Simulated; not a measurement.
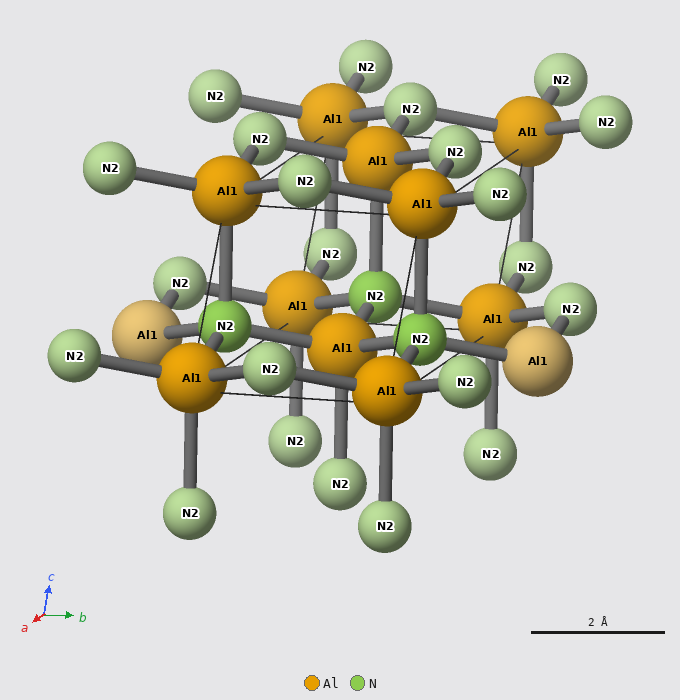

The structure (ball-and-stick view of the cell 2 times as large as that of the calculation, set on its symmetry axes, seen slightly off an axis; neighbours outside the cell are drawn fainter; atoms are numbered from 1 in the order of the input). Near neighbours in the crystal (not all of them lie inside the picture): Al has 4 N at 1.72 to 2.07 Å; N has 4 Al at 1.72 to 2.07 Å.

## Single-point calculation, with input and output: AlN

System: AlN (Cm, 2 atoms in the cell).
Method: DFT r2SCAN, scalar-relativistic, plane waves, PAW, no spin polarisation.

The structure derives from a Materials Project entry. It belongs to a series of runs on one base structure; here: atom 1 (Al) moved by (-0.150, -0.150) A along x and y. Figures and captions count atoms from 1; the log counts them from 0 in places.

Input:
```yaml
crystal:
  lattice:
    - [0.0, 2.1839935596, 2.1839935596]
    - [2.1839935596, 0.0, 2.1839935596]
    - [2.1839935596, 2.1839935596, 0.0]
  atoms:
    - { symbol: Al, position: [0.0, 0.0, -0.0686815212] }
    - { symbol: "N", position: [0.75, 0.75, 0.75] }
basis:
  ecutwfc: 500
kpoints:
  mp_grid: { grid: [10, 10, 10] }
hamiltonian:
  xc: r2scan
scf:
  occupations: { method: gaussian, width: 0.05 }
output:
  forces: true
  stress: true
  eigenvalues: true
  write_density: true
  write_potential: true
  elf: true
  volumetric_format: npy
```

Run on 1 thread of AMD EPYC (Zen 3), 189 GiB of memory available, shared host.

Launched with:
```bash
dft run input.yaml --threads 1 --pin off --max-ram 2560MiB --backend cpu --events-out ev --progress --plain --runs-dir out
```

Log:
```
Engine: dft, x86_64-unknown-linux-gnu
Pseudopotentials: kind: paw
Pseudopotential: Al, paw, valence charge 3, recommended cutoff 500 eV (meta_gga), Al.paw
Pseudopotential: N, paw, valence charge 5, recommended cutoff 500 eV (meta_gga), N.paw
Functional definition: r2SCAN
  parameter k0 = 0.174
  parameter k1 = 0.065
  parameter a1 = 4.9479
  exchange = r2scan_x(k0 = k0, k1 = k1, a1 = a1)
  correlation = r2scan_c
Crystal: 2 atoms, lattice volume = 20.835 Å³
Basis set: ecut = 500 eV, 531 PW (Γ), exchange–correlation on 96×96×96 points (64 copies of the dense FFT grid, shifted against one another)
Bands: 8, of which v1, the nominal top of the filled ones, is band 4 counted from 1 (3 counted from 0)
Symmetry: 2 space group operations
Space group: Cm (ITA 8), of the structure as read, at distance tolerance 2.8e-5 Å
k-points: 282 of 1000 (time reversal used)
Non-local potential: Al, projectors of the file, l = 0: 2, l = 1: 2, l = 2: 1
Non-local potential: N, projectors of the file, l = 0: 2, l = 1: 2, l = 2: 1
PAW form: soft (Blöchl's): semilocal exchange-correlation on the pseudo side does not see the compensation charge
PAW frozen core: Al, regenerated for the run's functional (the file was generated under x = pbe(κ = 0.804, μ = 0.2195149727645171), c = pbe(β = 0.06672455060314922))
PAW frozen core: N, regenerated for the run's functional (the file was generated under x = pbe(κ = 0.804, μ = 0.2195149727645171), c = pbe(β = 0.06672455060314922))
PAW one-centre angular grid: Al, 302 points (default); XC on 160 Gauss nodes
PAW one-centre angular grid: N, 302 points (default); XC on 160 Gauss nodes
Initial density: superposition of atomic densities (neutral atoms: chi_scale 0, normalization atom), corrected by the library's trained network
Initial wavefunctions: pseudopotential atomic-orbital guess
Functional: x = r2scan, c = r2scan; τ floored in thin density (d = 2e-4 eV/Å³)
SCF iter   1: F=—  HF=-928.019202 eV  |F-HF|=—  |Δ(HF+E_count)|=         —  Δρ=7.12e-3  dr2=1.15e-2  dr2_τ=1.66e-1  ethr=1.77e-3  ⟨swp⟩=4.9  Hψ=16951  notcnv=0
preconditioner: auto → none  [insulator: Δε(μ)=3.415 eV  Ē_g=16.500 eV  σ=0.050 eV  W_gap=1.00  n_scr=0 (ndim 8)  ℏωp=23.0 eV  f_vac=0.000  D(μ)=0.00/eV (n_scr^D=0)  ε∞_Penn≈2.9]
SCF iter   2: F=—  HF=-928.087585 eV  |F-HF|=—  |Δ(HF+E_count)|=   6.84e-2  Δρ=4.64e-3  dr2=1.92e-3  dr2_τ=2.23e-4  ethr=1.43e-4  ⟨swp⟩=2.1  Hψ=6799  notcnv=0
SCF iter   3: F=—  HF=-928.087487 eV  |F-HF|=—  |Δ(HF+E_count)|=   9.85e-5  Δρ=1.18e-3  dr2=1.83e-4  dr2_τ=3.72e-5  ethr=2.40e-5  ⟨swp⟩=1.1  Hψ=2275  notcnv=0
SCF iter   4: F=—  HF=-928.087466 eV  |F-HF|=—  |Δ(HF+E_count)|=   2.08e-5  Δρ=2.21e-4  dr2=1.11e-5  dr2_τ=6.25e-7  ethr=2.29e-6  ⟨swp⟩=2.0  Hψ=3381  notcnv=0
SCF iter   5: F=—  HF=-928.087463 eV  |F-HF|=—  |Δ(HF+E_count)|=   2.54e-6  Δρ=4.71e-5  dr2=5.21e-7  dr2_τ=4.23e-8  ethr=1.39e-7  ⟨swp⟩=2.7  Hψ=3288  notcnv=0
SCF iter   6: F=-928.087463 eV  HF=-928.087463 eV  |F-HF|=1.99e-8  |Δ(HF+E_count)|=   4.87e-8  Δρ=1.50e-5  dr2=5.43e-8  dr2_τ=9.44e-10  ethr=1.25e-9  ⟨swp⟩=8.9  Hψ=15708  notcnv=0
SCF 1 converged in 6 iterations: F = -928.087463 eV  dr2 = 5.43e-8
  greatest PAW one-centre occupation: 0.797 electrons in one spin orbital (limit 2), on the N atom at site 1 (counted from 0), in its partial waves of l = 0
```

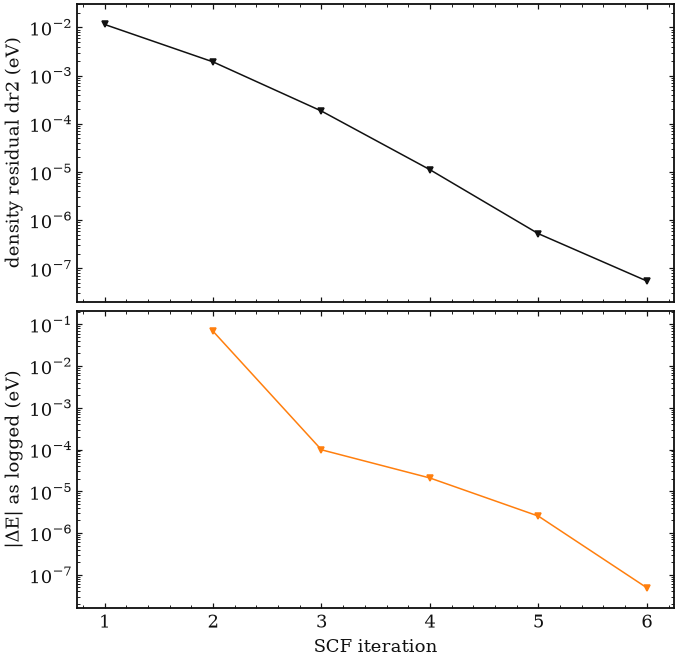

Convergence of the self-consistent field: density residual dr2 and size of the energy change against the SCF iteration. The residual falls at every step.

```
SCF converged after 6 iterations
Free energy (F): -928.087463 eV
Harris-Foulkes:  -928.087463 eV  (|F-HF|=1.99e-8)
Internal energy: -928.087463 eV  (E = F + TS)
E sigma→0 (E₀):  -928.087463 eV
Fermi energy:    8.917215 eV
--- Per-component energies (eV) ---
  E_band       = 11.412359
  E_kinetic    = 161.077914
  E_local      = -225.378714  (includes V_loc(G=0)·N_el)
  E_nonlocal   = 54.728457
  E_hartree    = 78.774531
  E_xc         = -98.922079
  E_vxc        = -119.245872  (∫ρ·V_xc dr)
  E_paw        = -602.657951  (= ΣΔE_a)
  E_vpaw       = -23.723592  (= ΣTr[D̂ρ^β])
  E_aug_tail   = 0.000016  (compensation charges beyond the density's cutoff)
  E_vtau       = 6.408715  (kinetic-family band-sum trace: ∫τ·v_τ [+ j·A + Jᵃ·Aᵃ] dr)
  E_ewald      = -295.619965
  E_core_change = -0.089673  (= ΣΔE_core)
  E_smearing   = -0.000000  (= −TS)
  E_closure    = -0.000000  (closes the sum)
  Σ components = -928.087463   (vs F -928.087463, Δ=0.00e0)
--- Forces (eV/Å), atoms counted from 1 ---
  atom   1  Al     2.41452096     2.41452096     1.42960830
  atom   2  N     -2.41455889    -2.41455889    -1.42962403
  max |Σ_I F_I| component: 3.79e-5 eV/Å
--- Stress (GPa, compression-positive) ---
        4.398844       6.468247      11.428038
        6.468247       4.398844      11.428038
       11.428370      11.428370       9.442271
  P = ⅓ Tr σ = 6.0800 GPa (60.800 kbar)
--- Band table (eV; the first three rows and the last of 282) ---
  k-point 0: bands = ["-9.0571", "6.1126", "6.6898", "7.2270", "11.4548", "20.1972", "20.2026", "20.3557"]
  k-point 1: bands = ["-8.9131", "5.9811", "6.4163", "6.6370", "12.2115", "19.7275", "20.2240", "20.5377"]
  k-point 2: bands = ["-8.5057", "4.5534", "6.0069", "6.5048", "13.4786", "18.9474", "19.9147", "20.3401"]
  k-point 281: bands = ["-7.0314", "0.6021", "6.2448", "6.6538", "14.6334", "17.1823", "18.6617", "18.9227"]
```

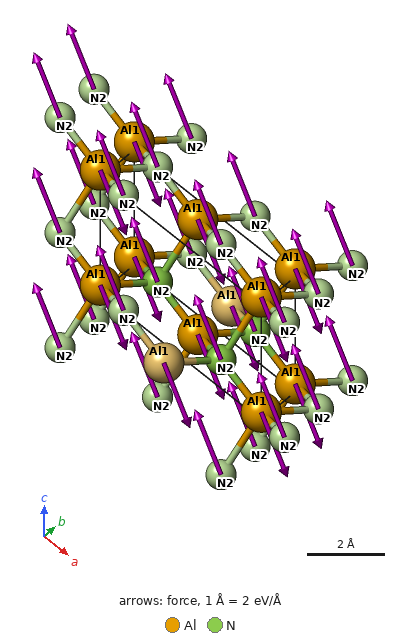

Forces on the atoms as pink arrows (ball-and-stick view of the cell 2 times as large as that of the calculation, set on its symmetry axes, seen slightly off an axis; neighbours outside the cell are drawn fainter; atoms are numbered from 1 in the order of the input). The largest act on N2 (3.70 eV/Å); Al1 (3.70 eV/Å). The geometry is not a stationary point of this energy.

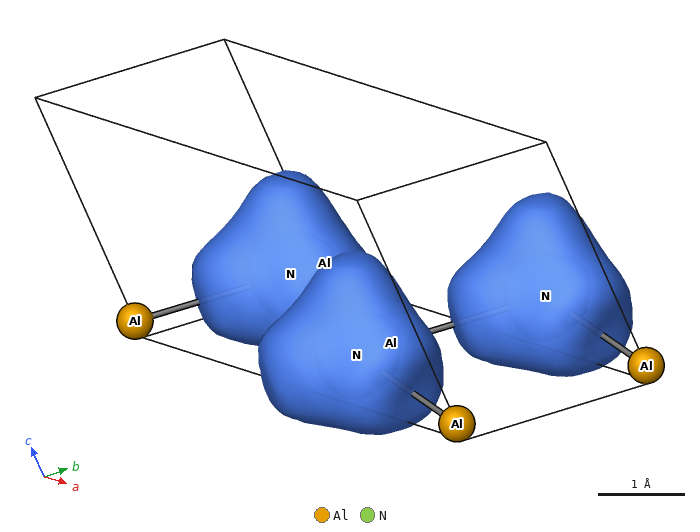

Isosurface of the ELF at 0.75 (blue), seen at an oblique angle. Core shells and regions of very low density are left out. Sticks mark near contacts. The outline is the cell set on symmetry axes. Values along the shortest contacts: Al–N (1.72 Å): the ELF is about 0.90 at the midpoint. Al–N (1.90 Å): the ELF is about 0.85 at the midpoint. The fields are those of the smooth PAW valence density.

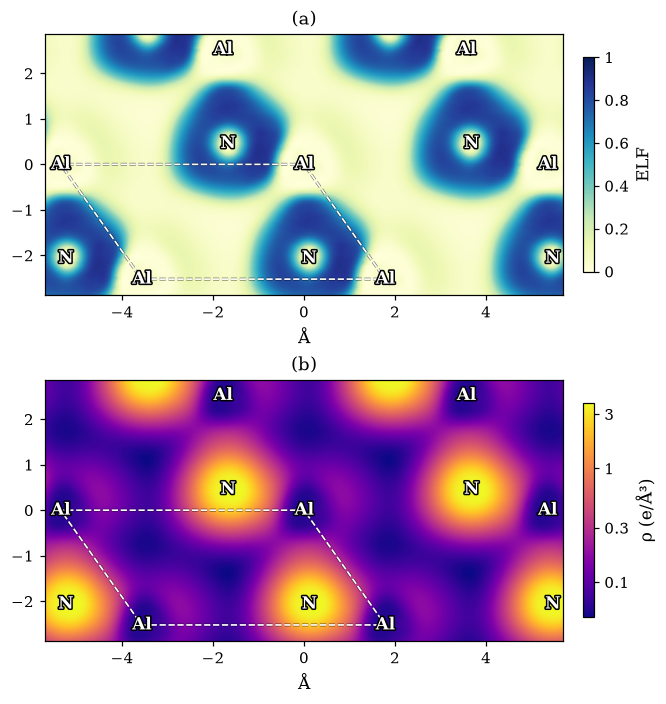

(a) electron localisation function; (b) valence charge density (pseudo) on the (010) plane of the conventional cell. Atoms in the plane: Al and N. Al–N (1.72 Å): the density is about 0.92 e/Å³ at the midpoint; the ELF is about 0.90 at the midpoint. Away from the nuclei the density in this plane falls to 0.05 e/Å³ at its lowest.

Key numbers:

```tsv
quantity	value
outcome	converged
space group (tolerance 0.01 Å)	Cm (8)
electrons treated	8
free energy	−928.0875 eV
Fermi energy	8.917 eV
gap on the k-point mesh	3.38 eV
pressure	6.08 GPa
largest force (length of the vector)	3.702 eV/Å
wall time	36 s
peak memory	0.45 GiB
```
